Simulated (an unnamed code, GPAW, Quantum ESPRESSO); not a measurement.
# Bands by layer and vacuum level of monolayer YCl, part 5 of 8

Aim: the bands that angle-resolved photoemission would see on monolayer YCl, and the vacuum level.

unnamed code, Quantum ESPRESSO 7.5 and GPAW 26.7.0; DFT, PBEsol, plane-wave PAW, default files, scalar-relativistic (the session's first sound run).

So far, work function, upper face (eV): step 3 (relaxing the atoms, PBEsol) 4.63; step 4 (layer-resolved bands, DOS and potential, PBEsol) 4.61; step 6 (Quantum ESPRESSO: planar potential) 4.61.

## (8) Quantum ESPRESSO: bands

Level of this step: DFT, PBEsol, plane waves, ultrasoft GBRV pseudopotentials, scalar-relativistic (Quantum ESPRESSO).

The bands are solved at chosen points on the fixed potential, and their plane-wave coefficients give each state's share by layer.

The input, bands.in:

```
&control
  calculation = 'bands'
  prefix = 'pes'
  outdir = './tmp'
  pseudo_dir = './pp'
  verbosity = 'high'
/
&system
  ibrav = 0
  nat = 4
  ntyp = 2
  ecutwfc = 40.0
  ecutrho = 200.0
  occupations = 'smearing'
  nbnd = 26
  smearing = 'fd'
  degauss = 0.00147
/
&electrons
  conv_thr = 2.4e-08
  mixing_beta = 0.3
  electron_maxstep = 120
  mixing_mode = 'local-TF'
  diago_full_acc = .true.
/
ATOMIC_SPECIES
Cl 35.4500 cl_pbesol_v1.4.uspp.F.UPF
Y 88.9058 y_pbesol_v1.4.uspp.F.UPF
CELL_PARAMETERS angstrom
 3.752300000 0.000000000 0.000000000
 -1.876150000 3.249587123 0.000000000
 0.000000000 0.000000000 21.149085000
ATOMIC_POSITIONS crystal
Cl 0.333333333 0.666666667 0.645642381
Y 0.000000000 0.000000000 0.565561747
Y 0.666666667 0.333333333 0.434438253
Cl 0.333333333 0.666666667 0.354357619
K_POINTS crystal
48
 0.33333333 0.33333333 0.00000000 1
 0.31666667 0.31666667 0.00000000 1
 0.30000000 0.30000000 0.00000000 1
 0.28333333 0.28333333 0.00000000 1
 0.26666667 0.26666667 0.00000000 1
 0.25000000 0.25000000 0.00000000 1
 ! [... 40 more points ...]
 0.36666667 0.26666667 0.00000000 1
 0.35000000 0.30000000 0.00000000 1
```

The run is started by

```bash
OMP_NUM_THREADS=1 mpirun -n 4 pw.x -nk 4 -in bands.in > bands.out
```

Output:

```text
[banner, memory and clock lines left out]
Program PWSCF v.7.5 starts

          URL

     Atomic positions and unit cell read from directory:
     ./tmp/pes.save/

     Message from routine setup:
     using ibrav=0 with symmetry is DISCOURAGED, use correct ibrav instead

     G-vector sticks info

     bravais-lattice index     =            0
     lattice parameter (alat)  =       7.0908  a.u.
     unit-cell volume          =    1740.2591 (a.u.)^3
     number of atoms/cell      =            4
     number of atomic types    =            2
     number of electrons       =        36.00
     number of Kohn-Sham states=           26
     kinetic-energy cutoff     =      40.0000  Ry
     charge density cutoff     =     200.0000  Ry
     Exchange-correlation= SLA  PW   PSX  PSC
                           (   1   4  10   8   0   0   0)

     celldm(1)=   7.090819  celldm(2)=   0.000000  celldm(3)=   0.000000
     celldm(4)=   0.000000  celldm(5)=   0.000000  celldm(6)=   0.000000

     crystal axes: (cart. coord. in units of alat)
               a(1) = (   1.000000   0.000000   0.000000 )
               a(2) = (  -0.500000   0.866025   0.000000 )
               a(3) = (   0.000000   0.000000   5.636299 )

     reciprocal axes: (cart. coord. in units 2 pi/alat)
               b(1) = (  1.000000  0.577350 -0.000000 )
               b(2) = (  0.000000  1.154701  0.000000 )
               b(3) = (  0.000000 -0.000000  0.177421 )

     PseudoPot. # 1 for Cl read from file:
     ./pp/cl_pbesol_v1.4.uspp.F.UPF
     Pseudo is Ultrasoft + core correction, Zval =  7.0
     Generated by new atomic code, or converted to UPF format
     Using radial grid of  909 points,  6 beta functions with:
                l(1) =   0
                l(2) =   0
                l(3) =   1
                l(4) =   1
                l(5) =   2
                l(6) =   2
     Q(r) pseudized with  8 coefficients,  rinner =    1.300   1.300   1.300
                                                       1.300   1.300

     PseudoPot. # 2 for Y  read from file:
     ./pp/y_pbesol_v1.4.uspp.F.UPF
     Pseudo is Ultrasoft + core correction, Zval = 11.0
     Generated by new atomic code, or converted to UPF format
     Using radial grid of  885 points,  6 beta functions with:
                l(1) =   0
                l(2) =   0
                l(3) =   1
                l(4) =   1
                l(5) =   2
                l(6) =   2
     Q(r) pseudized with  8 coefficients,  rinner =    1.200   1.200   1.200
                                                       1.200   1.200

     atomic species   valence    mass     pseudopotential
     Cl                7.00    35.45000     Cl( 1.00)
     Y                11.00    88.90580     Y ( 1.00)

     12 Sym. Ops., with inversion, found ( 6 have fractional translation)

                                    s                        frac. trans.

      isym =  1     identity

 cryst.   s( 1) = (     1          0          0      )
                  (     0          1          0      )
                  (     0          0          1      )

 cart.    s( 1) = (  1.0000000 -0.0000000  0.0000000 )
                  (  0.0000000  1.0000000  0.0000000 )
                  (  0.0000000  0.0000000  1.0000000 )

      isym =  2     180 deg rotation - cart. axis [1,0,0]

 cryst.   s( 2) = (     1          0          0      )    f =(  0.3333333 )
                  (    -1         -1          0      )       ( -0.3333333 )
                  (     0          0         -1      )       (  0.0000000 )

 cart.    s( 2) = (  1.0000000  0.0000000  0.0000000 )    f =(  0.5000000 )
                  (  0.0000000 -1.0000000  0.0000000 )       ( -0.2886751 )
                  (  0.0000000  0.0000000 -1.0000000 )       (  0.0000000 )

      isym =  3     120 deg rotation - cryst. axis [0,0,1]

 cryst.   s( 3) = (     0          1          0      )
                  (    -1         -1          0      )
                  (     0          0          1      )

 cart.    s( 3) = ( -0.5000000 -0.8660254  0.0000000 )
                  (  0.8660254 -0.5000000  0.0000000 )
                  (  0.0000000  0.0000000  1.0000000 )

      isym =  4     120 deg rotation - cryst. axis [0,0,-1]

 cryst.   s( 4) = (    -1         -1          0      )
                  (     1          0          0      )
                  (     0          0          1      )

 cart.    s( 4) = ( -0.5000000  0.8660254  0.0000000 )
                  ( -0.8660254 -0.5000000  0.0000000 )
                  (  0.0000000  0.0000000  1.0000000 )

      isym =  5     180 deg rotation - cryst. axis [0,1,0]

 cryst.   s( 5) = (    -1         -1          0      )    f =(  0.3333333 )
                  (     0          1          0      )       ( -0.3333333 )
                  (     0          0         -1      )       (  0.0000000 )

 cart.    s( 5) = ( -0.5000000 -0.8660254  0.0000000 )    f =(  0.5000000 )
                  ( -0.8660254  0.5000000  0.0000000 )       ( -0.2886751 )
                  (  0.0000000  0.0000000 -1.0000000 )       (  0.0000000 )

      isym =  6     180 deg rotation - cryst. axis [1,1,0]

 cryst.   s( 6) = (     0          1          0      )    f =(  0.3333333 )
                  (     1          0          0      )       ( -0.3333333 )
                  (     0          0         -1      )       (  0.0000000 )

 cart.    s( 6) = ( -0.5000000  0.8660254  0.0000000 )    f =(  0.5000000 )
                  (  0.8660254  0.5000000  0.0000000 )       ( -0.2886751 )
                  (  0.0000000  0.0000000 -1.0000000 )       (  0.0000000 )

      isym =  7     inversion

 cryst.   s( 7) = (    -1          0          0      )    f =(  0.3333333 )
                  (     0         -1          0      )       ( -0.3333333 )
                  (     0          0         -1      )       (  0.0000000 )

 cart.    s( 7) = ( -1.0000000  0.0000000  0.0000000 )    f =(  0.5000000 )
                  (  0.0000000 -1.0000000  0.0000000 )       ( -0.2886751 )
                  (  0.0000000  0.0000000 -1.0000000 )       (  0.0000000 )

      isym =  8     inv. 180 deg rotation - cart. axis [1,0,0]

 cryst.   s( 8) = (    -1          0          0      )
                  (     1          1          0      )
                  (     0          0          1      )

 cart.    s( 8) = ( -1.0000000 -0.0000000  0.0000000 )
                  (  0.0000000  1.0000000  0.0000000 )
                  (  0.0000000  0.0000000  1.0000000 )

      isym =  9     inv. 120 deg rotation - cryst. axis [0,0,1]

 cryst.   s( 9) = (     0         -1          0      )    f =(  0.3333333 )
                  (     1          1          0      )       ( -0.3333333 )
[...]
k(    2) = (   0.3166667   0.5484828   0.0000000), wk =   0.0416667
        k(    3) = (   0.3000000   0.5196152   0.0000000), wk =   0.0416667
        k(    4) = (   0.2833333   0.4907477   0.0000000), wk =   0.0416667
        k(    5) = (   0.2666667   0.4618802   0.0000000), wk =   0.0416667
        k(    6) = (   0.2500000   0.4330127   0.0000000), wk =   0.0416667
        k(    7) = (   0.2333333   0.4041452   0.0000000), wk =   0.0416667
        k(    8) = (   0.2166667   0.3752777   0.0000000), wk =   0.0416667
        k(    9) = (   0.2000000   0.3464102   0.0000000), wk =   0.0416667
        k(   10) = (   0.1833333   0.3175426   0.0000000), wk =   0.0416667
        k(   11) = (   0.1666667   0.2886751   0.0000000), wk =   0.0416667
        k(   12) = (   0.1500000   0.2598076   0.0000000), wk =   0.0416667
        k(   13) = (   0.1333333   0.2309401   0.0000000), wk =   0.0416667
        k(   14) = (   0.1166667   0.2020726   0.0000000), wk =   0.0416667
        k(   15) = (   0.1000000   0.1732051   0.0000000), wk =   0.0416667
        k(   16) = (   0.0833333   0.1443376   0.0000000), wk =   0.0416667
[...]
cryst. coord.
[...]
k(   41) = (   0.4666667   0.0666667   0.0000000), wk =   0.0416667
        k(   42) = (   0.4500000   0.1000000   0.0000000), wk =   0.0416667
        k(   43) = (   0.4333333   0.1333333   0.0000000), wk =   0.0416667
        k(   44) = (   0.4166667   0.1666667   0.0000000), wk =   0.0416667
        k(   45) = (   0.4000000   0.2000000   0.0000000), wk =   0.0416667
        k(   46) = (   0.3833333   0.2333333   0.0000000), wk =   0.0416667
        k(   47) = (   0.3666667   0.2666667   0.0000000), wk =   0.0416667
        k(   48) = (   0.3500000   0.3000000   0.0000000), wk =   0.0416667

     Dense  grid:    83075 G-vectors     FFT dimensions: (  36,  36, 180)

     Smooth grid:    59567 G-vectors     FFT dimensions: (  30,  30, 162)

     The potential is recalculated from file :
     ./tmp/pes.save/charge-density

     negative rho (up, down):  2.906E-02 0.000E+00
     Starting wfcs are   34 randomized atomic wfcs

     Band Structure Calculation
     Davidson diagonalization with overlap

     Computing kpt #:     1  of    12 on this pool

     Computing kpt #:     2  of    12 on this pool

     Computing kpt #:     3  of    12 on this pool

     Computing kpt #:     4  of    12 on this pool

     Computing kpt #:     5  of    12 on this pool

     Computing kpt #:     6  of    12 on this pool

     Computing kpt #:     7  of    12 on this pool

     Computing kpt #:     8  of    12 on this pool

     Computing kpt #:     9  of    12 on this pool

     Computing kpt #:    10  of    12 on this pool

     Computing kpt #:    11  of    12 on this pool

     Computing kpt #:    12  of    12 on this pool

     ethr =  6.67E-11,  avg # of iterations = 65.9

     End of band structure calculation

          k = 0.3333 0.5774 0.0000 (  7467 PWs)   bands (ev):

   -42.0143 -42.0143 -22.2510 -22.1940 -22.1940 -22.1463 -21.9761 -21.9761
   -15.5219 -15.5172  -4.7307  -4.7307  -4.4551  -4.4551  -4.0722  -4.0479
     0.2986   0.6614   0.6614   3.1460   3.1460   3.6538   4.3280   4.3280
     4.6353   5.9334

          k = 0.3167 0.5485 0.0000 (  7475 PWs)   bands (ev):

   -42.0156 -42.0132 -22.2534 -22.2017 -22.1895 -22.1374 -21.9829 -21.9699
   -15.5228 -15.5183  -4.7546  -4.7344  -4.4498  -4.4166  -4.0737  -4.0502
     0.2907   0.6403   0.6793   3.1039   3.1421   3.6319   4.2971   4.4300
     4.6675   5.8958

          k = 0.3000 0.5196 0.0000 (  7473 PWs)   bands (ev):

   -42.0172 -42.0123 -22.2574 -22.2152 -22.1798 -22.1192 -21.9905 -21.9636
   -15.5258 -15.5220  -4.7842  -4.7600  -4.4065  -4.3543  -4.0785  -4.0568
     0.2608   0.6248   0.6920   3.0347   3.1164   3.5542   4.2437   4.6517
     4.7644   5.8019

          k = 0.2833 0.4907 0.0000 (  7477 PWs)   bands (ev):

   -42.0192 -42.0116 -22.2594 -22.2272 -22.1685 -22.0986 -21.9986 -21.9575
   -15.5311 -15.5282  -4.8047  -4.7876  -4.3438  -4.2828  -4.0875  -4.0674
     0.2027   0.6255   0.6983   2.9694   3.0750   3.4508   4.1685   4.9041
     4.9127   5.6786

          k = 0.2667 0.4619 0.0000 (  7477 PWs)   bands (ev):

   -42.0215 -42.0112 -22.2578 -22.2357 -22.1580 -22.0775 -22.0064 -21.9518
   -15.5388 -15.5371  -4.8100  -4.8057  -4.2722  -4.2093  -4.1014  -4.0807
     0.1185   0.6458   0.6979   2.9167   3.0273   3.3447   4.0788   5.0511
     5.1421   5.5497

          k = 0.2500 0.4330 0.0000 (  7465 PWs)   bands (ev):

   -42.0241 -42.0110 -22.2518 -22.2397 -22.1496 -22.0567 -22.0129 -21.9466
[...]
5.2513   5.4552

          k = 0.2333 0.4041 0.0000 (  7439 PWs)   bands (ev):

[...]
5.2287   5.3928

          k = 0.2167 0.3753 0.0000 (  7431 PWs)   bands (ev):

[...]
5.2057   5.2336

          k = 0.2000 0.3464 0.0000 (  7425 PWs)   bands (ev):

[...]
5.0429   5.0824

          k = 0.1833 0.3175 0.0000 (  7423 PWs)   bands (ev):

[...]
4.8711   4.9535

          k = 0.1667 0.2887 0.0000 (  7413 PWs)   bands (ev):

[...]
4.6289   4.8949

          k = 0.1500 0.2598 0.0000 (  7403 PWs)   bands (ev):

[...]
4.3964   4.8471

          k = 0.1333 0.2309 0.0000 (  7381 PWs)   bands (ev):

[...]
4.1917   4.6970

          k = 0.1167 0.2021 0.0000 (  7391 PWs)   bands (ev):

[...]
4.0240   4.5270

          k = 0.1000 0.1732 0.0000 (  7399 PWs)   bands (ev):

[...]
k = 0.0833 0.1443 0.0000 (  7413 PWs)   bands (ev):

[...]
k = 0.4667 0.3464 0.0000 (  7452 PWs)   bands (ev):

[...]
5.2962   5.4772

          k = 0.4500 0.3753 0.0000 (  7452 PWs)   bands (ev):

[...]
5.2052   5.4663

          k = 0.4333 0.4041 0.0000 (  7458 PWs)   bands (ev):

[...]
5.0889   5.4735

          k = 0.4167 0.4330 0.0000 (  7461 PWs)   bands (ev):

[...]
5.0090   5.5096

          k = 0.4000 0.4619 0.0000 (  7471 PWs)   bands (ev):

[...]
4.9129   5.5794

          k = 0.3833 0.4907 0.0000 (  7467 PWs)   bands (ev):

[...]
-15.5281 -15.5254  -4.8552  -4.8285  -4.3036  -4.2631  -4.0807  -4.0666
     0.2594   0.5919   0.6784   2.7211   3.0903   3.9115   4.4171   4.6402
     4.8136   5.6791

          k = 0.3667 0.5196 0.0000 (  7459 PWs)   bands (ev):

   -42.0168 -42.0125 -22.2628 -22.2177 -22.1763 -22.1171 -21.9875 -21.9665
   -15.5249 -15.5211  -4.8041  -4.7749  -4.3894  -4.3457  -4.0767  -4.0566
     0.2792   0.6163   0.6830   2.9293   3.1082   3.7645   4.3801   4.4896
     4.7252   5.7940

          k = 0.3500 0.5485 0.0000 (  7473 PWs)   bands (ev):

   -42.0155 -42.0132 -22.2543 -22.2018 -22.1893 -22.1369 -21.9821 -21.9706
   -15.5227 -15.5182  -4.7583  -4.7363  -4.4467  -4.4152  -4.0734  -4.0502
     0.2930   0.6399   0.6774   3.0927   3.1308   3.6718   4.3511   4.3690
     4.6610   5.8932

     XML data file, pseudopotentials, collected wavefunctions

```

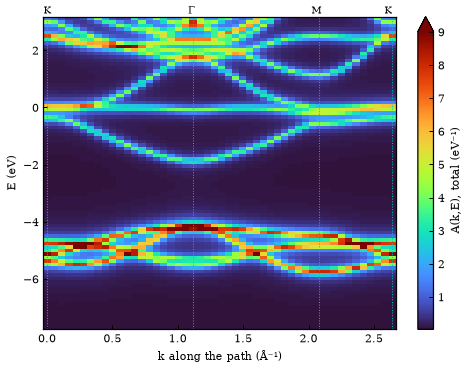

A(k,E), total over k along the path and E. Zero: Fermi level.

Peaks of A(k,E) at the labelled points: for each region the eleven nearest the zero at most, each over 6 % of that point's highest, and the highest may be left out; weight and spread sum the levels within three half widths or 0.3 eV, so near peaks share levels. Peaks of the spectral function, the first 40 of 68 rows:

```csv
point,weight on,E (eV),A (1/eV),weight near the peak,rms spread of levels (eV)
K,total,-5.4,8.66,4,0.138
K,total,-5.12,8.894,4,0.138
K,total,-4.72,8.166,2,0.012
K,total,-0.36,4.353,1,0
K,total,0,8.14,2,0
K,total,2.48,8.119,2,0
K,total,2.98,4.286,1,0
K,top,-5.4,4.198,1.942,0.138
K,top,-5.12,4.316,1.942,0.138
K,top,-4.72,3.853,0.943,0.012
K,top,-0.36,0.423,0.094,0
K,top,0,0.964,0.237,0
K,top,2.48,2.265,0.561,0
K,top,2.98,0.886,0.201,0
K,middle,-4.72,0.461,0.115,0.012
K,middle,-0.36,3.507,0.812,0
K,middle,0,6.212,1.526,0
K,middle,2.48,3.588,0.879,0
K,middle,2.98,2.514,0.597,0
Γ,total,-5.52,4.481,2,0.114
Γ,total,-5.3,4.507,2,0.114
Γ,total,-4.18,15.47,4,0.014
Γ,total,-1.88,3.982,1,0
Γ,total,-0.1,4.007,1,0
Γ,total,1.74,8.656,3,0.101
Γ,total,1.94,5.378,3,0.101
Γ,total,2.34,8.474,2,0
Γ,total,2.92,10.1,3,0.041
Γ,top,-5.52,1.805,0.843,0.114
Γ,top,-5.3,1.989,0.843,0.114
Γ,top,-4.18,7.516,1.944,0.014
Γ,top,-1.88,0.585,0.145,0
Γ,top,-0.1,0.83,0.206,0
Γ,top,1.74,1.748,0.657,0.104
Γ,top,1.94,1.33,0.657,0.104
Γ,top,2.34,1.746,0.404,0
Γ,top,2.94,3.196,1.01,0.043
Γ,middle,-5.52,0.871,0.314,0.108
Γ,middle,-5.3,0.528,0.314,0.108
Γ,middle,-4.18,0.441,0.112,0.014
```

Levels are drawn here with a half width of 0.08 eV, so heights of A(k,E) don't compare between steps with other widths.

(Continued in part 6 of 8.)

[Logs are printed without paths, hosts, clocks, repeated set-up lines and the standing remarks that a program may print on its own settings, such as how far it seeks lower states.]

[Hosts, paths, dates, database ids (printed as entryN), source tags and the programs' standing remarks are cut or masked in the printed files.]

[Maps of the electrostatic potential energy from the unnamed code leave out the sawtooth potential of an applied field or a dipole correction, so their vacuum need not be flat; work functions include it.]
